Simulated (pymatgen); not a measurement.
# X-ray and neutron powder patterns of K₃NaSe₂O₈

K₃NaSe₂O₈, trigonal, space group P3̄m1 (No. 164), a = 5.906 Å and c = 7.552 Å. The two patterns below are simulations from the same structure, for Cu Kα radiation (1.5418 Å) and neutrons of 1.909 Å (without magnetic scattering). The axis d doesn’t depend on the wavelength, so lines of the same planes stand at the same place.

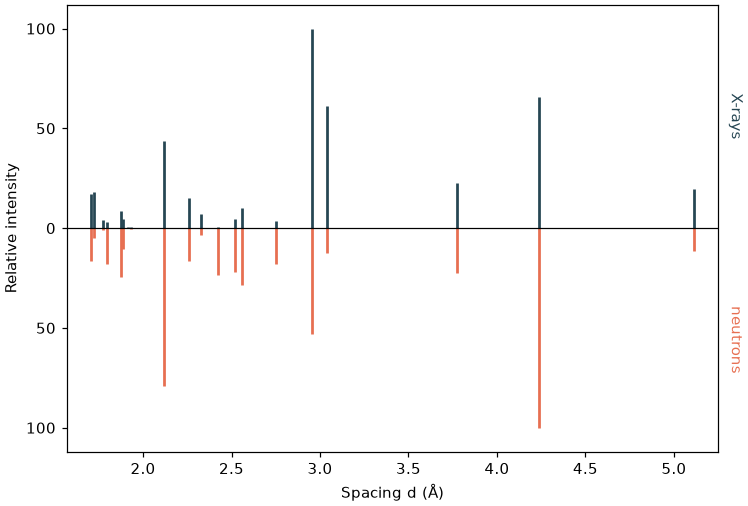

In the range that both cover, (110) (d = 2.953 Å) is the strongest line with X-rays and (101) (d = 4.235 Å) with neutrons. (022) goes from 43 % with X-rays to 79 % with neutrons. (102) goes from 61 % with X-rays to 13 % with neutrons. X-rays scatter from electrons, so Se with 34 of them outweighs O with 8, and the atoms' scattering falls off towards small d. Neutrons scatter from nuclei, without such a fall-off, and with scattering lengths that have nothing to do with the number of electrons: 8.0 fm for Se, 3.7 fm for K, 3.6 fm for Na and 5.8 fm for O. The X-ray pattern was computed with the atoms at rest, the neutron pattern with B factors of 0.3 to 0.6 Å². Both patterns are scaled to their strongest line in the range shown; lines under about 0.5 % are missing.

Wall times of the underlying runs (pymatgen, K3NaSe2O8), all on 1 thread of Arm Neoverse V2, shared host:

| run | wall time |
| --- | --- |
| X-ray powder pattern | 1.2 s |
| neutron powder pattern | 1.3 s |
